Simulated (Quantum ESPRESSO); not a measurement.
# HfO₂: electron bands

HfO₂, orthorhombic, space group Immm (No. 71); a = 3.520 Å, b = 3.579 Å and c = 5.033 Å. These bands were computed with PBEsol in Quantum ESPRESSO (a plane-wave cutoff of 612 eV and 6 × 6 × 6 k-points). Dots are the computed points. Zero is the top of the valence band.

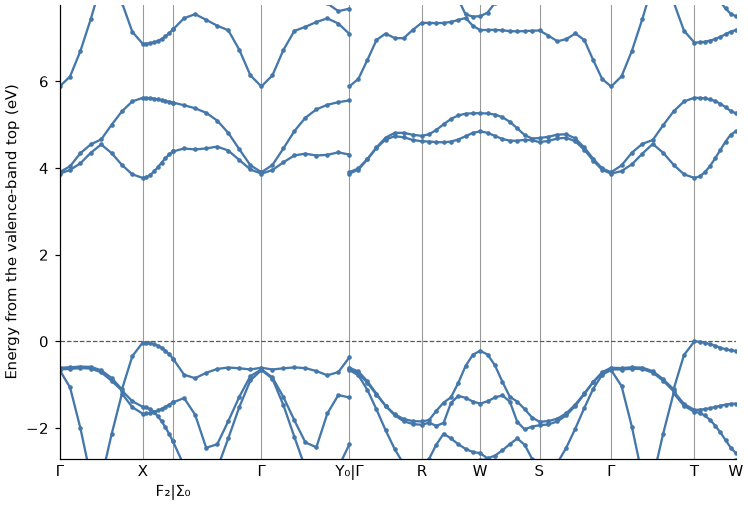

## Questions

1. Where on the path is the highest filled state?
2. Where does the lowest empty state lie?
3. Is the gap on this path direct, and how large is it?

## Answers

1. At T.
2. At X and T.
3. It is indirect, but only by 1 meV: 3.77 eV.

Gaps from PBEsol tend to fall short of measured ones, often by a third or more. The run leaves out spin–orbit coupling, which for Hf splits and shifts bands noticeably. HfO₂ normally takes another structure (P2₁/c).

Measured cost: 5.1 s on 4 MPI ranks of Arm Neoverse V1, shared host (Quantum ESPRESSO's pw.x, bands at fixed density, PBEsol, HfO2, 3 atoms, cutoff 45 Ry). The earlier runs whose files it reads are not counted.

[This study's Quantum ESPRESSO runs used version 7.5.]
